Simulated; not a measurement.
**Single-point calculation of MgSe (charge +0.2)**

MgSe (F-43m, 2 atoms in the cell, total charge +0.2), computed with DFT PBE, scalar-relativistic, plane waves, PAW, no spin polarisation.

The structure derives from a Materials Project entry. Figures and captions count atoms from 1; the log counts them from 0 in places.

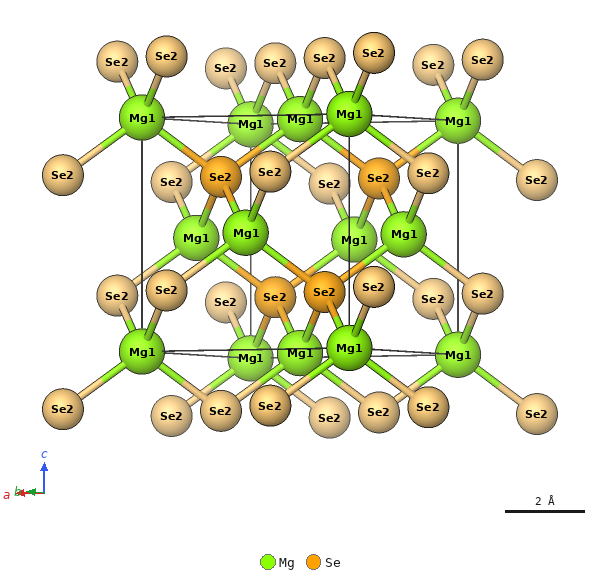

Fig. 1: The structure (ball-and-stick view of the cell 4 times as large as that of the calculation, set on its symmetry axes, seen at an oblique angle; neighbours outside the cell are drawn fainter; atoms are numbered from 1 in the order of the input). Near neighbours in the crystal (not all of them lie inside the picture): Mg has 4 Se at 2.57 Å; Se has 4 Mg at 2.57 Å.

Input file:
```yaml
crystal:
  lattice:
    - [0.0, 2.9689276942, 2.9689276942]
    - [2.9689276942, 0.0, 2.9689276942]
    - [2.9689276942, 2.9689276942, 0.0]
  atoms:
    - { symbol: Mg, position: [0.0, 0.0, 0.0] }
    - { symbol: Se, position: [0.25, 0.25, 0.25] }
total_charge: 0.2
basis:
  ecutwfc: 420
  fft_grid_basis: typed
kpoints:
  mp_grid: { grid: [8, 8, 8] }
hamiltonian:
  xc: pbe
  pseudopotentials: { kind: paw }
scf:
  occupations: { method: gaussian, width: 0.05 }
output:
  forces: true
  stress: true
  eigenvalues: true
  bader: true
  write_density: true
  volumetric_format: npy
```

Machine: 1 thread of Arm Neoverse V2, 112 GiB of memory available, shared host.

Command:
```bash
dft run input.yaml --threads 1 --pin off --max-ram 2560MiB --backend cpu --events-out ev --progress --plain --runs-dir out
```

What the program printed:
```
Engine: dft, aarch64-unknown-linux-gnu
Pseudopotentials: kind: paw
Pseudopotential: Mg, paw, valence charge 10, recommended cutoff 420 eV (normal), Mg.paw
Pseudopotential: Se, paw, valence charge 16, recommended cutoff 420 eV (normal), Se.paw
Functional definition: PBE
  parameter kappa = 0.804
  parameter beta = 0.06672455060314922
  exchange = pbe_x(kappa = kappa, mu = beta*pi^2/3)
  correlation = pbe_c(beta = beta)
Crystal: 2 atoms, lattice volume = 52.339 Å³
Basis set: ecut = 420 eV, 965 PW (Γ), exchange–correlation on 60×60×60 points (8 copies of the dense FFT grid, shifted against one another)
Bands: 17, of which v1, the nominal top of the filled ones, is band 13 counted from 1 (12 counted from 0)
Symmetry: 24 space group operations
Space group: F-43m (ITA 216), of the structure as read, at distance tolerance 3.7e-5 Å
k-points: 29 of 512 (time reversal used)
Non-local potential: Mg, projectors of the file, l = 0: 3, l = 1: 2, l = 2: 1
Non-local potential: Se, projectors of the file, l = 0: 2, l = 1: 2, l = 2: 3, l = 3: 1
PAW form: soft (Blöchl's): semilocal exchange-correlation on the pseudo side does not see the compensation charge
PAW one-centre angular grid: Mg, 110 points (default); XC on 64 Gauss nodes
PAW one-centre angular grid: Se, 590 points (default); XC on 64 Gauss nodes
Initial density: superposition of atomic densities (neutral atoms scaled as one to the charged cell's electrons: chi_scale 0, normalization atom), corrected by the library's trained network
Initial wavefunctions: pseudopotential atomic-orbital guess
Functional: x = pbe(κ = 0.804, μ = 0.2195149727645171), c = pbe(β = 0.06672455060314922)
SCF iter   1: F=—  HF=-7396.293920 eV  |F-HF|=—  |Δ(HF+E_count)|=         —  Δρ=2.03e-2  dr2=1.65e-1  ethr=1.77e-3  ⟨swp⟩=6.0  Hψ=2445  notcnv=0
preconditioner: auto → LDOS  [insulator: Δε(μ)=0.124 eV  Ē_g=10.845 eV  σ=0.050 eV  W_gap=0.58  n_scr=14 (ndim 8)  ℏωp=14.3 eV  f_vac=0.119  D(μ)=2.20/eV (n_scr^D=14)  ε∞_Penn≈2.7  β→1.0]
SCF iter   2: F=—  HF=-7396.205216 eV  |F-HF|=—  |Δ(HF+E_count)|=   8.87e-2  Δρ=5.90e-3  dr2=7.70e-3  ethr=6.41e-4  ⟨swp⟩=3.7  Hψ=1250  notcnv=0
SCF iter   3: F=—  HF=-7396.199277 eV  |F-HF|=—  |Δ(HF+E_count)|=   5.94e-3  Δρ=1.29e-3  dr2=7.61e-4  ethr=2.98e-5  ⟨swp⟩=2.0  Hψ=986  notcnv=0
SCF iter   4: F=—  HF=-7396.198613 eV  |F-HF|=—  |Δ(HF+E_count)|=   6.63e-4  Δρ=4.64e-4  dr2=7.35e-5  ethr=2.95e-6  ⟨swp⟩=2.0  Hψ=917  notcnv=0
SCF iter   5: F=—  HF=-7396.198654 eV  |F-HF|=—  |Δ(HF+E_count)|=   4.09e-5  Δρ=1.52e-4  dr2=1.52e-5  ethr=2.85e-7  ⟨swp⟩=2.0  Hψ=864  notcnv=0
SCF iter   6: F=—  HF=-7396.198659 eV  |F-HF|=—  |Δ(HF+E_count)|=   5.09e-6  Δρ=2.87e-5  dr2=3.83e-7  ethr=5.89e-8  ⟨swp⟩=2.0  Hψ=835  notcnv=0
SCF iter   7: F=-7396.198659 eV  HF=-7396.198659 eV  |F-HF|=8.56e-9  |Δ(HF+E_count)|=   3.63e-7  Δρ=5.75e-6  dr2=1.56e-8  ethr=3.88e-10  ⟨swp⟩=6.1  Hψ=2276  notcnv=0
SCF 1 converged in 7 iterations: F = -7396.198659 eV  dr2 = 1.56e-8
  greatest PAW one-centre occupation: 1.000 electrons in one spin orbital (limit 2), on the Mg atom at site 0 (counted from 0), in its partial waves of l = 0
SCF converged after 7 iterations
Free energy (F): -7396.198659 eV
Harris-Foulkes:  -7396.198659 eV  (|F-HF|=8.56e-9)
Internal energy: -7396.195906 eV  (E = F + TS)
E sigma→0 (E₀):  -7396.197283 eV
Entropy (-TS):   -0.002753 eV (-1.377 meV/atom)
Fermi energy:    3.929339 eV
--- Per-component energies (eV) ---
  E_band       = -775.474563
  E_kinetic    = 193.621523
  E_local      = -4400.568292  (includes V_loc(G=0)·N_el)
  E_nonlocal   = -501.035595
  E_hartree    = 1937.748999
  E_xc         = -132.134279
  E_vxc        = -134.177090  (∫ρ·V_xc dr)
  E_paw        = -2203.565757  (= ΣΔE_a)
  E_vpaw       = 191.187476  (= ΣTr[D̂ρ^β])
  E_aug_tail   = -0.000577  (compensation charges beyond the density's cutoff)
  E_ewald      = -2290.261928
  E_smearing   = -0.002753  (= −TS)
  E_closure    = -0.000000  (closes the sum)
  E_deformation_potential = 2.200532  (in the stress; not in F)
  Σ components = -7396.198659   (vs F -7396.198659, Δ=0.00e0)
--- Forces (eV/Å), atoms counted from 1 ---
  atom   1  Mg     0.00000000    -0.00000000    -0.00000000
  atom   2  Se    -0.00000000     0.00000000    -0.00000000
  max |Σ_I F_I| component: 2.17e-16 eV/Å
--- Stress (GPa, compression-positive) ---
        2.433782      -0.000000      -0.000000
        0.000000       2.433782       0.000000
       -0.000000       0.000000       2.433782
  P = ⅓ Tr σ = 2.4338 GPa (24.338 kbar)
--- Band table (eV; the first three rows and the last of 29) ---
  k-point 0: bands = ["-70.1030", "-41.5675", "-41.5675", "-41.5675", "-41.5630", "-41.5630", "-36.8587", "-36.8587", "-36.8587", "-7.5307", "4.1111", "4.1111", "4.1111", "6.9553", "11.4154", "11.4154", "11.4154"]
  k-point 1: bands = ["-70.1029", "-41.5675", "-41.5675", "-41.5674", "-41.5630", "-41.5630", "-36.8590", "-36.8588", "-36.8588", "-7.4593", "3.3771", "4.0529", "4.0529", "7.6678", "11.2464", "11.5897", "11.5897"]
  k-point 2: bands = ["-70.1029", "-41.5674", "-41.5674", "-41.5673", "-41.5630", "-41.5630", "-36.8596", "-36.8589", "-36.8589", "-7.2767", "2.2073", "3.9220", "3.9220", "8.4726", "11.4485", "11.6801", "11.6801"]
  k-point 28: bands = ["-70.1029", "-41.5673", "-41.5672", "-41.5671", "-41.5631", "-41.5630", "-36.8603", "-36.8596", "-36.8594", "-6.8043", "1.7018", "2.2948", "2.7750", "9.5201", "11.3825", "11.8658", "11.9992"]
--- Bader charges: 2 sites ---
  site symbol  charge [e]  shift [e]
     0     Mg      1.6066     0.0011
     1     Se     -1.4066     0.0011
  estimated error of the sums over rays = 2.1e-4 e
```

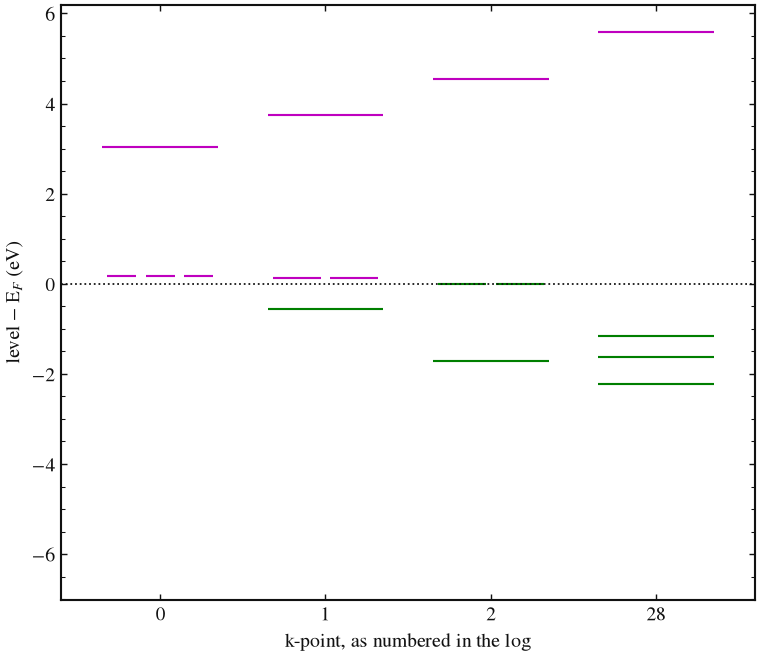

Fig. 2: Kohn–Sham levels near the Fermi level (dotted) at the few k-points that the log prints; levels within 0.02 eV of each other stand side by side. The system is metallic on the full mesh.

Results in brief:

| quantity | value |
| --- | --- |
| outcome | converged |
| space group (tolerance 0.01 Å) | F-43m (216) |
| electrons treated | 25.800 |
| free energy | −7396.1987 eV |
| Fermi energy | 3.929 eV |
| gap on the k-point mesh | none (metallic) |
| pressure | 2.43 GPa |
| largest force (length of the vector) | under 0.001 eV/Å |
| wall time | 14 s |
| peak memory | 0.31 GiB |
